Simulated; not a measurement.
# EuAgGe: single-point calculation

EuAgGe (C2/m, 6 atoms in the cell), computed with DFT PBEsol, scalar-relativistic, plane waves, PAW, spin-polarised.

The structure derives from a Materials Project entry. Figures and captions count atoms from 1; the log counts them from 0 in places.

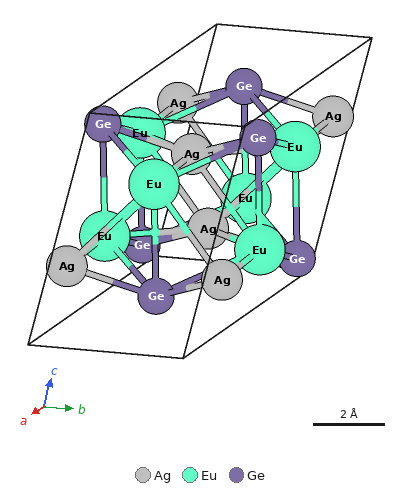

The structure as given in the input (ball-and-stick view of the cell 2 times as large as that of the calculation, set on its symmetry axes, seen slightly off an axis). An atom can appear more than once, as a periodic image.

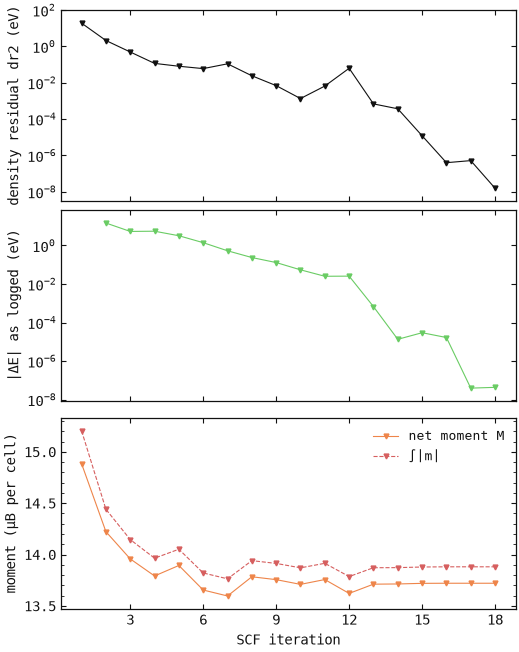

Convergence of the self-consistent field: density residual dr2, size of the energy change and magnetic moment against the SCF iteration. The residual falls unevenly and jumps up by a factor of two or more 2 times on the way down. The net moment goes from 14.9 to 13.7 μB per cell.

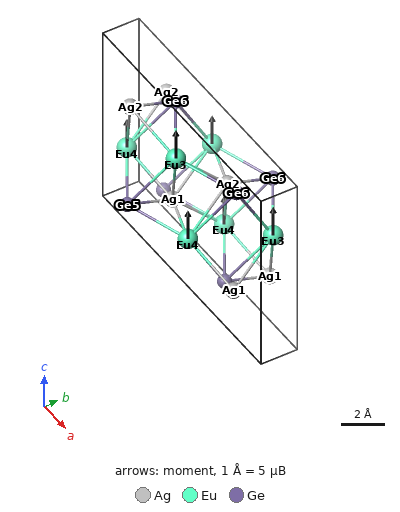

Magnetic moments of the sites as black arrows (ball-and-stick view of the cell 2 times as large as that of the calculation, set on its symmetry axes, seen slightly off an axis; atoms are numbered from 1 in the order of the input); small moments hardly show. The run is collinear, so the axis drawn is arbitrary. Site moments: Eu3, Eu4 (6.72 μB). They are counted near the atoms and needn't add up to the moment of the cell.

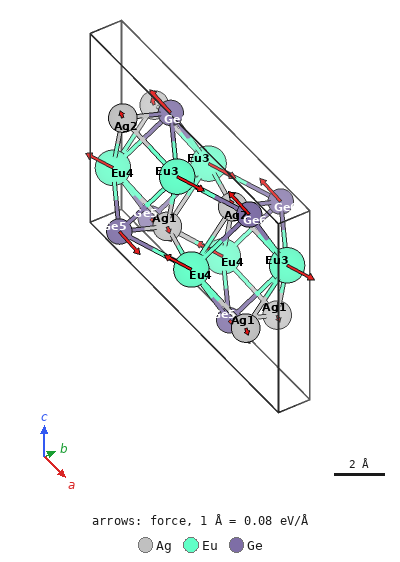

Forces on the atoms as red arrows (ball-and-stick view of the cell 2 times as large as that of the calculation, set on its symmetry axes, seen slightly off an axis; atoms are numbered from 1 in the order of the input). The largest act on Eu3, Eu4 (0.10 eV/Å); Ge5, Ge6 (0.10 eV/Å). The geometry is not a stationary point of this energy.

The input that produced these results follows, with the program's output.

### Input
```yaml
crystal:
  lattice:
    - [5.43697744, -2.34927514, 0.0]
    - [5.43697744, 2.34927514, 0.0]
    - [-5.2744021, 0.0, 5.56365792]
  atoms:
    - { symbol: Ag, position: [0.826341, 0.826341, 0.272825] }
    - { symbol: Ag, position: [0.173659, 0.173659, 0.727175] }
    - { symbol: Eu, position: [0.462146, 0.462146, 0.707793], spin: 7.0 }
    - { symbol: Eu, position: [0.537854, 0.537854, 0.292207], spin: 7.0 }
    - { symbol: Ge, position: [0.155176, 0.155176, 0.10727] }
    - { symbol: Ge, position: [0.844824, 0.844824, 0.89273] }
basis:
  ecutwfc: 420
kpoints:
  mp_grid: { grid: [4, 4, 4] }
hamiltonian:
  xc: pbesol
scf:
  occupations: { method: gaussian, width: 0.1 }
  lower_state_search: "off"
output:
  forces: true
  stress: true
  eigenvalues: true
  populations: true
  hubbard: { sites: [{ species: Eu, l: f }] }
magnetization:
  spin_polarized: true
```

Launch command:
```bash
dft run input.yaml --threads 8 --pin off --max-ram 14336MiB --backend cpu --events-out ev --progress --plain --runs-dir out
```

### Output
```
Eu: projections on atomic orbitals take those of the free atom [Kr 4d10] 4f7 5s2 5p6 5d0 6s2, of charge +0.00 (hamiltonian.pseudopotentials.projection_atoms); the dataset's partial waves leave at most 1.0e-3 of an orbital's norm unspanned inside its sphere
Engine: dft, aarch64-unknown-linux-gnu
Pseudopotentials: kind: paw
Pseudopotential: Ag, paw, valence charge 19, recommended cutoff 420 eV (normal), Ag.paw
Pseudopotential: Eu, paw, valence charge 17, recommended cutoff 420 eV (normal), Eu.paw
Pseudopotential: Ge, paw, valence charge 14, recommended cutoff 420 eV (normal), Ge.paw
Functional definition: PBEsol
  exchange = pbesol_x
  correlation = pbesol_c
Crystal: 6 atoms, lattice volume = 142.129 Å³
Basis set: ecut = 420 eV, 2743 PW (Γ), exchange–correlation on 80×80×108 points (8 copies of the dense FFT grid, shifted against one another)
Bands: 69, of which v1, the nominal top of the filled ones, is band 50 counted from 1 (49 counted from 0)
Symmetry: 4 space group operations
Space group: C2/m (ITA 12), of the structure as read, at distance tolerance 5.2e-5 Å
Magnetic group: BNS 12.58 (UNI 65), of the structure as read, at distance tolerance 5.2e-5 Å
k-points: 24 of 64
Non-local potential: Ag, projectors of the file, l = 0: 3, l = 1: 2, l = 2: 2, l = 3: 1
Non-local potential: Eu, projectors of the file, l = 0: 3, l = 1: 2, l = 2: 2, l = 3: 3
Non-local potential: Ge, projectors of the file, l = 0: 2, l = 1: 2, l = 2: 3, l = 3: 1
PAW form: soft (Blöchl's): semilocal exchange-correlation on the pseudo side does not see the compensation charge
PAW frozen core: Ag, regenerated for the run's functional, and the local potential with it (the file was generated under x = pbe(κ = 0.804, μ = 0.2195149727645171), c = pbe(β = 0.06672455060314922))
PAW frozen core: Eu, regenerated for the run's functional, and the local potential with it (the file was generated under x = pbe(κ = 0.804, μ = 0.2195149727645171), c = pbe(β = 0.06672455060314922))
PAW frozen core: Ge, regenerated for the run's functional, and the local potential with it (the file was generated under x = pbe(κ = 0.804, μ = 0.2195149727645171), c = pbe(β = 0.06672455060314922))
PAW one-centre angular grid: Ag, 590 points (default); XC on 64 Gauss nodes
PAW one-centre angular grid: Eu, 590 points (default); XC on 64 Gauss nodes
PAW one-centre angular grid: Ge, 590 points (default); XC on 64 Gauss nodes
Initial density: superposition of atomic densities (chi_scale 0.1, normalization cell)
Starting moments: Σ|m| = 14 μB on 2 of 6 sites
Initial wavefunctions: pseudopotential atomic-orbital guess
Functional: x = pbesol(κ = 0.804, μ = 0.12345679012345678), c = pbesol(β = 0.046)
SCF iter   1: F=—  HF=-40881.573832 eV  |F-HF|=—  |Δ(HF+E_count)|=         —  Δρ=2.46e-1 (↑2.46e-1 ↓1.83e-1)  dr2=1.88e1  dr2_m=5.79e1  M=14.884 μB ∫|m|=15.204 μB  β_m=1.00  ethr=3.10e-3  ⟨swp⟩=5.9  Hψ=10532  notcnv=0  defer=10
preconditioner: auto → Kerker (q_TF=auto, 2.573 Å⁻¹)  [metal: Δε(μ)=0.015 eV  Ē_g=13.160 eV  σ=0.100 eV  W_gap=0.08  n_scr=42 (ndim 8)  ℏωp=27.9 eV  f_vac=0.000  D(μ)=3.16/eV (n_scr^D=16)]
spin=Collinear: Kerker preconditioning applied to the charge; magnetization (m = ρ↑ − ρ↓) channel mixes plain (no charge-response kernel on spin).
SCF iter   2: F=—  HF=-40866.831837 eV  |F-HF|=—  |Δ(HF+E_count)|=    1.47e1  Δρ=3.18e-2 (↑3.18e-2 ↓2.37e-2)  dr2=2.09e0  dr2_m=7.16e-1  M=14.223 μB ∫|m|=14.441 μB  β_m=1.00  ethr=3.10e-3  ⟨swp⟩=3.5  Hψ=8190  notcnv=0  defer=279
SCF iter   3: F=—  HF=-40872.205856 eV  |F-HF|=—  |Δ(HF+E_count)|=    5.37e0  Δρ=9.07e-3 (↑9.07e-3 ↓7.91e-3)  dr2=4.88e-1  dr2_m=1.09e-2  M=13.958 μB ∫|m|=14.146 μB  β_m=0.30  ethr=2.09e-3  ⟨swp⟩=2.2  Hψ=5313  notcnv=0  defer=283
SCF iter   4: F=—  HF=-40877.725670 eV  |F-HF|=—  |Δ(HF+E_count)|=    5.52e0  Δρ=8.31e-3 (↑8.31e-3 ↓6.63e-3)  dr2=1.15e-1  dr2_m=4.76e-2  M=13.792 μB ∫|m|=13.965 μB  β_m=0.30  ethr=4.88e-4  ⟨swp⟩=3.1  Hψ=6285  notcnv=0  defer=283
SCF iter   5: F=—  HF=-40880.934659 eV  |F-HF|=—  |Δ(HF+E_count)|=    3.21e0  Δρ=6.26e-3 (↑3.63e-3 ↓6.26e-3)  dr2=8.02e-2  dr2_m=1.33e-2  M=13.894 μB ∫|m|=14.052 μB  β_m=1.00  ethr=1.15e-4  ⟨swp⟩=2.1  Hψ=6841  notcnv=0  defer=291
SCF iter   6: F=—  HF=-40882.337908 eV  |F-HF|=—  |Δ(HF+E_count)|=    1.40e0  Δρ=7.46e-3 (↑7.46e-3 ↓2.62e-3)  dr2=5.94e-2  dr2_m=2.91e-2  M=13.655 μB ∫|m|=13.821 μB  β_m=0.30  ethr=8.02e-5  ⟨swp⟩=3.0  Hψ=6250  notcnv=0  defer=290
SCF iter   7: F=—  HF=-40882.869298 eV  |F-HF|=—  |Δ(HF+E_count)|=   5.31e-1  Δρ=9.55e-3 (↑9.55e-3 ↓2.04e-3)  dr2=1.09e-1  dr2_m=3.90e-2  M=13.597 μB ∫|m|=13.764 μB  β_m=0.30  ethr=5.94e-5  ⟨swp⟩=2.6  Hψ=5009  notcnv=0  defer=289
SCF iter   8: F=—  HF=-40883.106060 eV  |F-HF|=—  |Δ(HF+E_count)|=   2.37e-1  Δρ=3.57e-3 (↑3.57e-3 ↓1.33e-3)  dr2=2.40e-2  dr2_m=3.08e-3  M=13.784 μB ∫|m|=13.941 μB  β_m=1.00  ethr=5.94e-5  ⟨swp⟩=2.5  Hψ=5778  notcnv=0  defer=288
SCF iter   9: F=—  HF=-40883.236498 eV  |F-HF|=—  |Δ(HF+E_count)|=   1.30e-1  Δρ=1.88e-3 (↑1.88e-3 ↓7.59e-4)  dr2=6.87e-3  dr2_m=8.24e-4  M=13.756 μB ∫|m|=13.914 μB  β_m=1.00  ethr=2.40e-5  ⟨swp⟩=2.4  Hψ=5264  notcnv=0  defer=285
SCF iter  10: F=—  HF=-40883.290960 eV  |F-HF|=—  |Δ(HF+E_count)|=   5.45e-2  Δρ=1.25e-3 (↑1.25e-3 ↓3.38e-4)  dr2=1.34e-3  dr2_m=7.83e-4  M=13.710 μB ∫|m|=13.871 μB  β_m=0.30  ethr=6.87e-6  ⟨swp⟩=2.3  Hψ=5588  notcnv=0  defer=285
Mixer restart at iter 10: flushing history
spin-set hold released at iteration 10 (site moments contracting): the magnetisation degrees of freedom join the quasi-Newton model from the next iteration; the mixer history was flushed
SCF iter  11: F=—  HF=-40883.316163 eV  |F-HF|=—  |Δ(HF+E_count)|=   2.52e-2  Δρ=1.87e-3 (↑1.87e-3 ↓3.88e-4)  dr2=6.50e-3  dr2_m=8.45e-4  M=13.757 μB ∫|m|=13.915 μB  β_m=0.65  ethr=1.34e-6  ⟨swp⟩=2.1  Hψ=5224  notcnv=0  defer=284
SCF iter  12: F=—  HF=-40883.341751 eV  |F-HF|=—  |Δ(HF+E_count)|=   2.56e-2  Δρ=7.04e-3 (↑7.04e-3 ↓6.24e-4)  dr2=6.19e-2  dr2_m=1.79e-2  M=13.622 μB ∫|m|=13.786 μB  β_m=0.53  ethr=1.34e-6  ⟨swp⟩=2.6  Hψ=5824  notcnv=0  defer=284
SCF iter  13: F=—  HF=-40883.341081 eV  |F-HF|=—  |Δ(HF+E_count)|=   6.70e-4  Δρ=8.96e-4 (↑8.96e-4 ↓2.13e-4)  dr2=6.80e-4  dr2_m=3.89e-4  M=13.712 μB ∫|m|=13.872 μB  β_m=0.76  ethr=1.34e-6  ⟨swp⟩=2.1  Hψ=5638  notcnv=0  defer=284
SCF iter  14: F=—  HF=-40883.341095 eV  |F-HF|=—  |Δ(HF+E_count)|=   1.34e-5  Δρ=5.28e-4 (↑5.28e-4 ↓4.75e-5)  dr2=3.66e-4  dr2_m=9.87e-5  M=13.714 μB ∫|m|=13.873 μB  β_m=0.88  ethr=6.80e-7  ⟨swp⟩=1.1  Hψ=3033  notcnv=0  defer=284
SCF iter  15: F=—  HF=-40883.341065 eV  |F-HF|=—  |Δ(HF+E_count)|=   2.95e-5  Δρ=8.23e-5 (↑8.23e-5 ↓1.03e-5)  dr2=1.20e-5  dr2_m=2.06e-6  M=13.720 μB ∫|m|=13.879 μB  β_m=0.74  ethr=3.66e-7  ⟨swp⟩=1.1  Hψ=3033  notcnv=0  defer=284
SCF iter  16: F=—  HF=-40883.341049 eV  |F-HF|=—  |Δ(HF+E_count)|=   1.66e-5  Δρ=6.20e-6 (↑6.20e-6 ↓5.56e-6)  dr2=3.96e-7  dr2_m=1.19e-8  M=13.721 μB ∫|m|=13.881 μB  β_m=0.87  ethr=1.20e-8  ⟨swp⟩=1.5  Hψ=3234  notcnv=0  defer=284
SCF iter  17: F=—  HF=-40883.341049 eV  |F-HF|=—  |Δ(HF+E_count)|=   3.91e-8  Δρ=1.60e-5 (↑1.60e-5 ↓2.91e-6)  dr2=5.15e-7  dr2_m=6.65e-8  M=13.721 μB ∫|m|=13.881 μB  β_m=0.87  ethr=3.96e-10  ⟨swp⟩=2.1  Hψ=5149  notcnv=0  defer=284
SCF iter  18: F=-40883.341049 eV  HF=-40883.341049 eV  |F-HF|=1.42e-8  |Δ(HF+E_count)|=   4.29e-8  Δρ=2.71e-6 (↑2.71e-6 ↓1.12e-6)  dr2=1.55e-8  dr2_m=2.20e-9  M=13.721 μB ∫|m|=13.881 μB  ethr=1.00e-10  ⟨swp⟩=10.8  Hψ=15760  notcnv=0
SCF 1 converged in 18 iterations: F = -40883.341049 eV  dr2 = 1.55e-8
  greatest PAW one-centre occupation: 1.001 electrons in one spin orbital (limit 2), on the Ag atom at site 1 (counted from 0), in its partial waves of l = 0
SCF converged after 18 iterations
Magnetization: 13.7212 μB (56.8606 up, 43.1394 down)
Absolute magnetization: 13.8804 μB (∫|ρ↑−ρ↓|, with the PAW one-centre terms)
Spin contamination: 0.1211 ħ² per cell (⟨S²⟩ above its minimum at these occupations)
Per-site moments (μB) at R_I (Å): [(-0.0068503529336866546, 1.1178460666539167), (-0.006850352933686723, 1.1178460666539167), (6.718795418727581, 1.3277660727365777), (6.718795418727584, 1.3277660727365779), (-0.020160628736294102, 1.0481573595530103), (-0.020160628736294192, 1.0481573595530103)]
Free energy (F): -40883.341049 eV
Harris-Foulkes:  -40883.341049 eV  (|F-HF|=1.42e-8)
Internal energy: -40883.312391 eV  (E = F + TS)
E sigma→0 (E₀):  -40883.326720 eV
Entropy (-TS):   -0.028657 eV (-4.776 meV/atom)
Fermi energy:    12.241645 eV
--- Per-component energies (eV) ---
  E_band       = -829.544697
  E_kinetic    = 1983.006802
  E_local      = -13706.549060  (includes V_loc(G=0)·N_el)
  E_nonlocal   = 1941.036228
  E_hartree    = 5921.165297
  E_xc         = -871.652909
  E_vxc        = -1006.026657  (∫ρ·V_xc dr)
  E_paw        = -24192.764233  (= ΣΔE_a)
  E_vpaw       = -1883.343182  (= ΣTr[D̂ρ^β])
  E_aug_tail   = 0.001155  (compensation charges beyond the density's cutoff)
  E_ewald      = -11961.210684
  E_core_change = 3.655013  (= ΣΔE_core)
  E_smearing   = -0.028657  (= −TS)
  E_closure    = -0.000000  (closes the sum)
  Σ components = -40883.341049   (vs F -40883.341049, Δ=0.00e0)
--- Forces (eV/Å), atoms counted from 1 ---
  atom   1  Ag     0.02449149     0.00000000    -0.01174755
  atom   2  Ag    -0.02449149     0.00000000     0.01174755
  atom   3  Eu     0.09977267     0.00000000     0.03168116
  atom   4  Eu    -0.09977267     0.00000000    -0.03168116
  atom   5  Ge     0.10386779     0.00000000    -0.00502357
  atom   6  Ge    -0.10386779     0.00000000     0.00502357
  max |Σ_I F_I| component: 0.00e0 eV/Å
--- Stress (GPa, compression-positive) ---
       -4.097664       0.000000      -0.346605
        0.000000      -5.279429      -0.000000
       -0.346605      -0.000000      -4.498957
  P = ⅓ Tr σ = -4.6253 GPa (-46.253 kbar)
--- Band table (eV; the first three rows and the last of 48) ---
  k-point 0 ↑: bands = ["-79.8946", "-79.8917", "-43.4103", "-43.4045", "-43.4010", "-43.3896", "-43.3450", "-43.3255", "-28.9827", "-28.9643", "-11.9755", "-11.9053", "-11.8999", "-11.8566", "-11.8566", "-11.8457", "-11.8436", "-11.8350", "-11.8300", "-11.7988", "-7.8650", "-7.7840", "-7.7013", "-7.6794", "-7.6700", "-7.6138", "2.3726", "4.7691", "7.0969", "7.1418", "7.3325", "7.3776", "7.5503", "7.5847", "7.7350", "7.7674", "7.8413", "8.2755", "8.6705", "10.3963", "10.5899", "10.8916", "11.4519", "11.7752", "11.7825", "11.9207", "11.9401", "11.9437", "11.9490", "11.9595", "11.9715", "11.9765", "11.9915", "11.9991", "12.0242", "12.0357", "12.0435", "12.3869", "13.1372", "13.1915", "14.8500", "14.9012", "15.5557", "15.6927", "16.0698", "16.4350", "17.2186", "17.6063", "17.6083"]
  k-point 1 ↑: bands = ["-79.8946", "-79.8917", "-43.4104", "-43.4047", "-43.4009", "-43.3896", "-43.3447", "-43.3258", "-28.9806", "-28.9663", "-11.9754", "-11.9059", "-11.8998", "-11.8565", "-11.8564", "-11.8457", "-11.8436", "-11.8348", "-11.8300", "-11.7989", "-7.8375", "-7.7812", "-7.7054", "-7.6889", "-7.6616", "-7.6510", "2.5255", "4.7619", "7.0347", "7.1280", "7.2384", "7.3495", "7.4561", "7.5885", "7.7062", "7.8672", "7.9500", "8.1229", "8.7793", "9.8386", "10.7843", "11.2801", "11.4557", "11.6346", "11.8545", "11.9192", "11.9241", "11.9414", "11.9587", "11.9655", "11.9720", "11.9978", "12.0048", "12.0144", "12.0313", "12.1278", "12.1451", "12.3248", "12.9590", "14.0655", "14.4419", "14.5726", "14.8663", "15.3017", "15.5931", "16.7740", "17.0730", "17.6482", "17.8697"]
  k-point 2 ↑: bands = ["-79.8946", "-79.8917", "-43.4104", "-43.4048", "-43.4007", "-43.3896", "-43.3444", "-43.3261", "-28.9777", "-28.9691", "-11.9753", "-11.9064", "-11.8997", "-11.8564", "-11.8562", "-11.8457", "-11.8435", "-11.8346", "-11.8299", "-11.7991", "-7.8061", "-7.7451", "-7.7329", "-7.7019", "-7.6945", "-7.6571", "2.6951", "4.7432", "7.0495", "7.0600", "7.0979", "7.4258", "7.4406", "7.4872", "7.6132", "7.8904", "7.9277", "8.1848", "9.0349", "9.3823", "11.0771", "11.1968", "11.2806", "11.7468", "11.8884", "11.8904", "11.9190", "11.9295", "11.9628", "11.9798", "11.9858", "11.9880", "12.0097", "12.0155", "12.0833", "12.1639", "12.2118", "12.6345", "12.9437", "13.9139", "13.9528", "14.8453", "15.1102", "15.1660", "15.5241", "16.4944", "16.6665", "17.4897", "17.8923"]
  k-point 23 ↓: bands = ["-79.8992", "-79.8963", "-43.4160", "-43.4097", "-43.4062", "-43.3947", "-43.3491", "-43.3302", "-25.9614", "-25.9582", "-11.9818", "-11.9119", "-11.9062", "-11.8623", "-11.8592", "-11.8503", "-11.8500", "-11.8386", "-11.8350", "-11.8026", "-5.5848", "-5.5836", "-5.4846", "-5.4585", "-5.4449", "-5.4116", "2.9068", "4.2936", "7.1380", "7.1710", "7.3086", "7.3963", "7.4558", "7.4883", "7.5784", "7.7518", "7.8434", "7.9358", "9.9465", "10.4088", "11.0926", "11.3686", "12.3917", "12.5489", "13.1630", "13.8568", "14.7877", "14.8356", "15.4235", "15.5275", "16.0036", "16.2504", "16.2796", "16.4240", "16.4661", "16.5051", "16.5968", "16.6052", "16.6330", "16.6717", "16.6788", "16.7017", "16.7834", "16.8840", "16.8843", "17.2915", "17.5585", "17.6421", "18.4535"]
--- Löwdin populations: 6 sites ---
  site symbol       q [e]    m [muB]
     0     Ag     18.4366    -0.0129
     1     Ag     18.4366    -0.0129
     2     Eu     17.0510     6.9124
     3     Eu     17.0510     6.9124
     4     Ge     14.3770    -0.0448
     5     Ge     14.3770    -0.0448
  spilling = 0.002708 (of n_electrons = 100.000000)
--- Occupation matrices: 2 shells (Löwdin-built; ε = 2.00e-2, provisional) ---
  Eu2 f_4F: site group Cs (m)
  Eu2 f_4F up     Tr n = 6.7697  λ = 0.943 0.955 0.956 0.970 0.976 0.983 0.986  [7× z3 0.14 A'(0.57)]
  Eu2 f_4F dn     Tr n = 0.0287  λ = 0.003 0.003 0.004 0.004 0.004 0.005 0.006  [7× z3 0.14 A'(0.57)]
  Eu3 f_4F: site group Cs (m)
  Eu3 f_4F up     Tr n = 6.7697  λ = 0.943 0.955 0.956 0.970 0.976 0.983 0.986  [7× z3 0.14 A'(0.57)]
  Eu3 f_4F dn     Tr n = 0.0287  λ = 0.003 0.003 0.004 0.004 0.004 0.005 0.006  [7× z3 0.14 A'(0.57)]
  Tr n, λ and their labels are of the run-group-symmetrised matrices; stabiliser: 4 of 8 elements of G0×{1,Θ} (closed), max defect 2.8e-15 at τ = 4.2e-3
```

### File populations.tsv
```
# site	symbol	l	j	q_up	q_dn
# orbitals = lowdin
# n_electrons = 100.000000
# spilling = 0.002708
# projection_atom_Eu: [Kr 4d10] 4f7 5s2 5p6 5d0 6s2
0	Ag	0_4S	-	0.988147	0.987842
0	Ag	0_5S	-	0.365362	0.375455
0	Ag	1_4P	-	2.994965	2.994323
0	Ag	2_4D	-	4.863390	4.867127
1	Ag	0_4S	-	0.988147	0.987842
1	Ag	0_5S	-	0.365362	0.375455
1	Ag	1_4P	-	2.994965	2.994323
1	Ag	2_4D	-	4.863390	4.867127
2	Eu	0_5S	-	0.974641	0.978434
2	Eu	0_6S	-	0.259555	0.234629
2	Eu	1_5P	-	2.990280	2.985081
2	Eu	2_5D	-	0.987485	0.842422
2	Eu	3_4F	-	6.769745	0.028749
3	Eu	0_5S	-	0.974641	0.978434
3	Eu	0_6S	-	0.259555	0.234629
3	Eu	1_5P	-	2.990280	2.985081
3	Eu	2_5D	-	0.987485	0.842422
3	Eu	3_4F	-	6.769745	0.028749
4	Ge	0_4S	-	0.707881	0.718483
4	Ge	1_4P	-	1.459481	1.493767
4	Ge	2_3D	-	4.998733	4.998643
5	Ge	0_4S	-	0.707881	0.718483
5	Ge	1_4P	-	1.459481	1.493767
5	Ge	2_3D	-	4.998733	4.998643
```

### Summary

- outcome: converged
- space group (tolerance 0.01 Å): C2/m (12)
- electrons treated: 100
- free energy: −40883.3410 eV
- Fermi energy: 12.242 eV
- gap on the k-point mesh: none (metallic)
- net moment of the cell: 13.72 μB
- integrated absolute moment: 13.88 μB
- pressure: −4.63 GPa
- largest force (length of the vector): 0.105 eV/Å
- hardware: 8 threads of Arm Neoverse V2, 24 GiB of memory available, shared host
- wall time: 8.5 s (CPU time 60 s)
- peak memory: 0.97 GiB

The electronic state found may not be the lowest one.
